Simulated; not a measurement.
## Quasiparticle gap of GeSe (Pnma)

How far does one-shot GW move the HSE06 gap of GeSe (Pnma)?

Main program and level: unnamed code; HSE06, then G0W0 on it, plane waves, PAW.

The database entry behind the starting cell differs from later determinations by our own check (about 0.3 % short), so it need not match the best structure at ambient conditions.

### Step 1. The structure

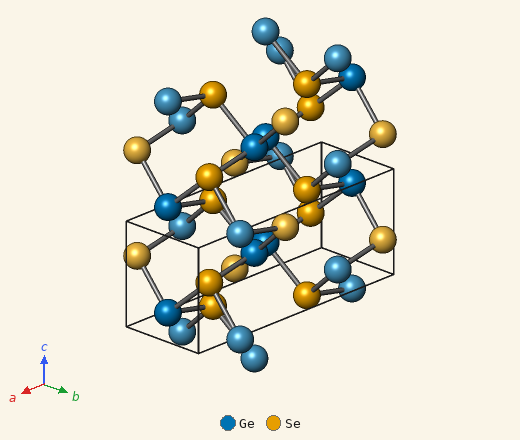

The cell as given, from a free direction (germanium blue, selenium orange). 1×1×2 cells are drawn. Some periodic images of atoms are drawn too.

The cell and positions come from the Crystallography Open Database and are kept as given unless a step says otherwise. The default PAW set here is soft_2. Its files were made with PBE.

### Step 2. The starting point: HSE06

HSE06 mixes in a quarter of exact exchange at short range.

This step: DFT, HSE06, plane waves, PAW.

Contents of input.yaml:

```yaml
crystal:
  lattice:
    - [10.79, 0.0, 0.0]
    - [0.0, 3.82, 0.0]
    - [0.0, 0.0, 4.38]
  atoms:
    - { symbol: Ge, position: [0.121, 0.75, 0.894] }
    - { symbol: Ge, position: [0.621, 0.75, 0.606] }
    - { symbol: Ge, position: [0.379, 0.25, 0.394] }
    - { symbol: Ge, position: [0.879, 0.25, 0.106] }
    - { symbol: Se, position: [0.852, 0.75, 0.497] }
    - { symbol: Se, position: [0.352, 0.75, 0.003] }
    - { symbol: Se, position: [0.648, 0.25, 0.997] }
    - { symbol: Se, position: [0.148, 0.25, 0.503] }
kpoints:
  mp_grid: { grid: [2, 4, 4] }
  band_path:
    path:
      - [0.0, 0.0, 0.0]
      - [0.5, 0.0, 0.0]
      - [0.5, 0.5, 0.0]
      - [0.0, 0.5, 0.0]
      - [0.0, 0.0, 0.5]
      - [0.5, 0.0, 0.5]
      - [0.5, 0.5, 0.5]
      - [0.0, 0.5, 0.5]
      - [0.0, 0.0, 0.3333333333]
    npoints: 1
hamiltonian:
  xc: hse06
scf:
  occupations: { method: fixed }
  n_extra_bands: 6
output:
  eigenvalues: true
```

On the command line:

```sh
$ dft run input.yaml --threads 3 --pin off --max-ram 92160MiB --backend cuda --events-out ev --progress --plain --runs-dir out --devices 1 --max-vram 13GiB  # rebuilt from the run's record
```

Numbers of over 12 decimals in the logs are rounded to 6 here.

Output:

```text
scf.n_extra_bands = 6 over 60 filled bands (N_el = 120.0): the run solves 66 bands
GPUs: using 1 of 1 available (devices: 1).
Engine: dft, x86_64-unknown-linux-gnu
Pseudopotentials: kind: paw
Pseudopotential: Ge, paw, valence charge 14, recommended cutoff 420 eV (normal), Ge.paw
Pseudopotential: Se, paw, valence charge 16, recommended cutoff 420 eV (normal), Se.paw
Functional definition: HSE06
  parameter a = 0.25
  parameter omega = 0.11/bohr
  exchange = pbe_x - a*pbe_x_sr(omega) + a*exact_x_sr(omega)
  correlation = pbe_c
davidson cushion auto → on  (no smearing: the cushion is to keep the highest requested band from converging to the state above it; pin scf.eigensolver.cushion to override)
device memory: the entry about to start is reckoned to put 3.1 GiB on a device that reports 65.0 GiB free (of which the cap on the GPU budget leaves the run 13.0 GiB)
GPU FFT provider: cuFFT
GPU libraries: cuBLAS 13.8.2, cuFFT 12.4.0, cuSOLVER 12.3.4
Crystal: 8 atoms, lattice volume = 180.534 Å³
Basis set: ecut = 420 eV, 3547 PW (Γ)
Bands: 66, of which v1, the nominal top of the filled ones, is band 60 counted from 1 (59 counted from 0)
Symmetry: 8 space group operations
Space group: Pnma (ITA 62), of the structure as read, at distance tolerance 5.7e-5 Å
k-points: 18 of 32
Non-local potential: Ge, projectors of the file, l = 0: 2, l = 1: 2, l = 2: 3, l = 3: 1
Non-local potential: Se, projectors of the file, l = 0: 2, l = 1: 2, l = 2: 3, l = 3: 1
PAW form: soft (Blöchl's): semilocal exchange-correlation on the pseudo side does not see the compensation charge
PAW frozen core: Ge, regenerated for the run's functional, and the local potential with it (the file was generated under x = pbe(κ = 0.804, μ = 0.219515), c = pbe(β = 0.066725))
PAW frozen core: Se, regenerated for the run's functional, and the local potential with it (the file was generated under x = pbe(κ = 0.804, μ = 0.219515), c = pbe(β = 0.066725))
PAW one-centre angular grid: Ge, 590 points (default); XC on 64 Gauss nodes
PAW one-centre angular grid: Se, 590 points (default); XC on 64 Gauss nodes
Initial density: superposition of atomic densities (neutral atoms: chi_scale 0, normalization atom), corrected by the library's trained network
Initial wavefunctions: pseudopotential atomic-orbital guess
GPU buffer pool allocated for 60750 grid points (all kernels)
GPU transforms: local potential and band sums: pruned to the plane-wave sphere, on 75×25×30
Functional: x = pbe(κ = 0.804, μ = 0.219515), c = pbe(β = 0.066725), warm-up for x = pbe(κ = 0.804, μ = 0.219515) + 0.25 (exact − pbe) at short range (hse, ω = 0.207870 Å⁻¹), c = pbe(β = 0.066725); HSE06 as pw.x's `hse` composes it (authors' and Libxc's form: `xc: wpbeh`)
SCF iter   1: F=—  HF=-39057.958226 eV  |F-HF|=—  |Δ(HF+E_count)|=         —  Δρ=1.30e-3  dr2=3.61e-3  ethr=1.77e-3  ⟨swp⟩=5.9  Hψ=4560  notcnv=0
preconditioner: auto → none  [insulator: Δε(μ)=0.721 eV  Ē_g=17.653 eV  n_scr=56 (ndim 8)  ℏωp=24.7 eV  f_vac=0.000]
SCF iter   2: F=—  HF=-39057.959609 eV  |F-HF|=—  |Δ(HF+E_count)|=   1.38e-3  Δρ=6.58e-4  dr2=5.95e-4  ethr=3.00e-6  ⟨swp⟩=4.2  Hψ=4201  notcnv=0  defer=2
SCF iter   3: F=—  HF=-39057.959866 eV  |F-HF|=—  |Δ(HF+E_count)|=   2.56e-4  Δρ=3.31e-4  dr2=1.10e-4  ethr=4.96e-7  ⟨swp⟩=3.1  Hψ=2976  notcnv=0
SCF iter   4: F=-39057.960041 eV  HF=-39057.960030 eV  |F-HF|=1.07e-5  |Δ(HF+E_count)|=   1.65e-4  Δρ=1.57e-4  dr2=3.74e-5  ethr=9.20e-8  ⟨swp⟩=3.0  Hψ=3436  notcnv=0
SCF 1 stopped early in 4 iterations: F = -39057.960041 eV  dr2 = 3.74e-5
  greatest PAW one-centre occupation: 1.000 electrons in one spin orbital (limit 2), on the Se atom at site 6 (counted from 0), in its partial waves of l = 2
device memory: the entry about to start is reckoned to put 3.8 GiB (of the 3.9 GiB reckoned in all, the device holds 0.1 GiB already) on a device that reports 63.4 GiB free (of which the cap on the GPU budget leaves the run 12.9 GiB)
GPU FFT provider: cuFFT
GPU libraries: cuBLAS 13.8.2, cuFFT 12.4.0, cuSOLVER 12.3.4
Initial density: handed on by an earlier stage of this run
Initial wavefunctions: those handed on with the density
GPU buffer pool allocated for 60750 grid points (all kernels)
GPU transforms: local potential and band sums: pruned to the plane-wave sphere, on 75×25×30
Functional: x = pbe(κ = 0.804, μ = 0.219515) + 0.25 (exact − pbe) at short range (hse, ω = 0.207870 Å⁻¹), c = pbe(β = 0.066725); HSE06 as pw.x's `hse` composes it (authors' and Libxc's form: `xc: wpbeh`)
Exchange kernel: α = 0.2500, screened, ω = 0.2079 Å⁻¹, Wigner–Seitz truncation, v(0) = 1039.0807 eV·Å³, q-mesh 2×4×4, nearest image of the exchange supercell L = 15.28 Å, pair-density grid 48×18×20, without the augmentation charges, whose exchange is taken in its separable form by FFT convolution over the k-point mesh (sized by the pseudopotential files, 75×25×30 at the most), smooth part of the exact exchange by density-matrix convolution in up to 4.66 GiB of GPU memory as planned if the GPU has room (build and FFT work areas not counted)
Frozen-core exchange: fock
SCF iter   1: F=—  HF=-39067.002577 eV  |F-HF|=—  |Δ(HF+E_count)|=         —  Δρ=8.87e-3  dr2=7.30e-2  ethr=3.11e-7  ⟨swp⟩=7.2  Hψ=6398  notcnv=0
preconditioner: auto → none  [insulator: Δε(μ)=1.256 eV  Ē_g=9.535 eV  n_scr=56 (ndim 8)  ℏωp=17.5 eV  f_vac=0.000]
SCF iter   2: F=—  HF=-39066.938310 eV  |F-HF|=—  |Δ(HF+E_count)|=   6.43e-2  Δρ=2.91e-3  dr2=1.38e-2  ethr=3.11e-7  ⟨swp⟩=4.1  Hψ=5005  notcnv=0
SCF iter   3: F=—  HF=-39066.936694 eV  |F-HF|=—  |Δ(HF+E_count)|=   1.62e-3  Δρ=1.15e-3  dr2=5.07e-3  ethr=3.11e-7  ⟨swp⟩=4.0  Hψ=3661  notcnv=0
SCF iter   4: F=—  HF=-39066.972160 eV  |F-HF|=—  |Δ(HF+E_count)|=   3.55e-2  Δρ=1.18e-3  dr2=1.61e-3  ethr=3.11e-7  ⟨swp⟩=4.0  Hψ=4976  notcnv=0
SCF iter   5: F=—  HF=-39066.971399 eV  |F-HF|=—  |Δ(HF+E_count)|=   7.60e-4  Δρ=1.24e-4  dr2=1.87e-4  ethr=3.11e-7  ⟨swp⟩=4.0  Hψ=4022  notcnv=0
SCF iter   6: F=—  HF=-39066.972139 eV  |F-HF|=—  |Δ(HF+E_count)|=   7.40e-4  Δρ=1.90e-4  dr2=7.25e-5  ethr=5.16e-8  ⟨swp⟩=4.0  Hψ=3662  notcnv=0
iter 7 solved again at ethr=1.38e-9 eV; its pass at ethr=5.16e-8 eV (dr2=1.65e-6 eV) is discarded
SCF iter   7: F=-39066.972117 eV  HF=-39066.972118 eV  |F-HF|=8.16e-7  |Δ(HF+E_count)|=   2.12e-5  Δρ=3.33e-5  dr2=1.01e-5  ethr=1.38e-9  ⟨swp⟩=4.0  Hψ=6476  notcnv=0
SCF 2 stopped early in 7 iterations: F = -39066.972117 eV  dr2 = 1.01e-5
  greatest PAW one-centre occupation: 1.000 electrons in one spin orbital (limit 2), on the Se atom at site 7 (counted from 0), in its partial waves of l = 2
hybrid outer 1: dexx = +4.161e-2 eV, tail = 3.78e-4 eV
GPU FFT provider: cuFFT
GPU libraries: cuBLAS 13.8.2, cuFFT 12.4.0, cuSOLVER 12.3.4
GPU buffer pool allocated for 60750 grid points (all kernels)
GPU transforms: local potential and band sums: pruned to the plane-wave sphere, on 75×25×30
Exchange kernel: α = 0.2500, screened, ω = 0.2079 Å⁻¹, Wigner–Seitz truncation, v(0) = 1039.0807 eV·Å³, q-mesh 2×4×4, nearest image of the exchange supercell L = 15.28 Å, pair-density grid 48×18×20, without the augmentation charges, whose exchange is taken in its separable form by FFT convolution over the k-point mesh (sized by the pseudopotential files, 75×25×30 at the most), smooth part of the exact exchange by density-matrix convolution in up to 4.66 GiB of GPU memory as planned if the GPU has room (build and FFT work areas not counted)
Frozen-core exchange: fock
SCF iter   1: F=—  HF=-39066.972646 eV  |F-HF|=—  |Δ(HF+E_count)|=         —  Δρ=7.46e-5  dr2=1.15e-5  ethr=1.57e-6  ⟨swp⟩=2.4  Hψ=2641  notcnv=0
preconditioner: auto → none  [insulator: Δε(μ)=1.243 eV  Ē_g=9.530 eV  n_scr=56 (ndim 8)  ℏωp=17.5 eV  f_vac=0.000]
SCF iter   2: F=—  HF=-39066.972650 eV  |F-HF|=—  |Δ(HF+E_count)|=   4.76e-6  Δρ=2.85e-5  dr2=2.62e-6  ethr=7.70e-9  ⟨swp⟩=4.0  Hψ=4732  notcnv=0
SCF iter   3: F=—  HF=-39066.972655 eV  |F-HF|=—  |Δ(HF+E_count)|=   4.51e-6  Δρ=2.22e-5  dr2=8.87e-7  ethr=9.65e-10  ⟨swp⟩=4.2  Hψ=3499  notcnv=0  defer=6
SCF iter   4: F=—  HF=-39066.972656 eV  |F-HF|=—  |Δ(HF+E_count)|=   7.45e-7  Δρ=1.33e-5  dr2=3.38e-7  ethr=6.54e-10  ⟨swp⟩=4.0  Hψ=3108  notcnv=0  defer=9
iter 5 solved again at ethr=1.83e-11 eV; its pass at ethr=2.77e-10 eV (dr2=2.20e-8 eV) is discarded
SCF iter   5: F=-39066.972655 eV  HF=-39066.972655 eV  |F-HF|=2.81e-8  |Δ(HF+E_count)|=   5.27e-8  Δρ=2.91e-6  dr2=2.74e-8  ethr=1.83e-11  ⟨swp⟩=3.3  Hψ=5881  notcnv=0
SCF 3 converged in 5 iterations: F = -39066.972655 eV  dr2 = 2.74e-8
hybrid outer 2: dexx = +7.292e-6 eV, tail = 2.78e-7 eV, Δε = 2.38e-3 eV (about 1.11e-4 eV left of the loop's levels)
device memory: the entry about to start is reckoned to put 1.2 GiB on a device that reports 62.2 GiB free (of which the cap on the GPU budget leaves the run 13.0 GiB)
NSCF: frozen V_eff on 9 k-points
hybrid SCF converged: 2 outer / 12 inner (+4 warm-up), last move |dexx| = 7.29e-6 eV, tail = 2.78e-7 eV
Stability not checked: this state was not tested for a lower state beside it, because the functional holds exact exchange (a hybrid, or Hartree-Fock), whose exchange loop this test does not read (fock_operator; see scf.lower_state_search)
Free energy (F): -39066.972655 eV
Frozen-core exchange: fock
Harris-Foulkes:  -39066.972655 eV  (|F-HF|=2.81e-8)
Internal energy: -39066.972655 eV  (E = F + TS)
E sigma→0 (E₀):  -39066.972655 eV
Fermi energy:    8.459044 eV
--- Per-component energies (eV) ---
  E_band       = -2400.042782
  E_kinetic    = 906.020465
  E_local      = -18634.997058  (includes V_loc(G=0)·N_el)
  E_nonlocal   = -725.410243
  E_hartree    = 8699.173179
  E_xc         = -578.344164
  E_vxc        = -521.891455  (∫ρ·V_xc dr)
  E_exx        = -489.729712  (= α·E_x^exact, valence–valence)
  E_paw        = -15357.028193  (= ΣΔE_a)
  E_vpaw       = 157.357270  (= ΣTr[D̂ρ^β])
  E_aug_tail   = -0.001213  (compensation charges beyond the density's cutoff)
  E_ewald      = -12880.910302
  E_core_change = -5.745414  (= ΣΔE_core)
  E_smearing   = -0.000000  (= −TS)
  E_closure    = -0.000000  (closes the sum)
  Σ components = -39066.972655   (vs F -39066.972655, Δ=0.00e0)
--- Band table (eV; the first three rows and the last of 18) ---
  k-point 0: bands = [... 56 lower, 7.0263, 7.3243, 7.5991, 8.4590, 9.7028, 11.7912, 11.9261, 12.0390, ... 2 higher]
  k-point 1: bands = [... 56 lower, 6.9683, 7.4694, 8.1890, 8.3467, 10.1462, 10.6623, 11.2491, 11.6031, ... 2 higher]
  k-point 2: bands = [... 56 lower, 7.5773, 7.5773, 8.2246, 8.2246, 10.4321, 10.4321, 11.2496, 11.2496, ... 2 higher]
  k-point 17: bands = [... 56 lower, 6.8534, 6.8534, 6.8534, 6.8534, 11.7366, 11.7366, 11.7366, 11.7366, ... 2 higher]
```

Run time: 39 s. Hardware: 1 × NVIDIA H100 80GB HBM3 (shared by 6 runs) with 3 threads of AMD EPYC 7R13 (Zen 3), shared host; peak memory 1.6 GiB; 63 s of CPU time.

In the SCF lines HF is the Harris–Foulkes energy and dr2 the Hartree energy of the density residual, in eV; the loop may stop once dr2 is under the threshold and the program's other checks hold. Hψ counts applications of the Hamiltonian.

This step gave:

| Quantity | Value |
| --- | --- |
| gap | 1.128 eV |
| valence top at | k = (0.000, 0.000, 0.333) |
| conduction bottom at | Γ |
| least direct gap | 1.244 eV |
| exact-exchange fraction | 0.25 |

Over mesh and listed points the gap is 1.128 eV, from k = (0.000, 0.000, 0.333) to k = Γ. The least direct gap found is 1.244 eV, at k = Γ. On the 2×4×4 mesh alone the same run gives 1.244 eV, so that mesh misses an edge of HSE06: 1.244 − 1.128 = +0.116 eV.

(Continued in part 2 of 2.)

[Paths, hosts, dates, memory and timing lines, banners, echoed tables and standing remarks are left out of the program output.]

[Logs are printed without paths, hosts, clocks, repeated set-up lines and the standing remarks that a program may print on its own settings, such as how far it seeks lower states.]

[Runs of the session that timed out or met a known fault of the program may be left out.]

[Cells called generated may have been cut or substituted from an entry of the Crystallography Open Database or the Materials Project.]

[Hosts, paths, dates, database ids (printed as entryN), source tags and the programs' standing remarks are cut or masked in the printed files.]

[Where an RPA ε∞ is given, it is that of the G0W0 mesh and is not shown converged in it. Names of k-points follow the symmetry that the program found, which can be lower than the space group named. Band edges on a path are those of the sampled points; other points can move an edge, and change direct to indirect where valleys lie close.]

[Hybrid gaps are those of their k-mesh and are not shown converged in it.]
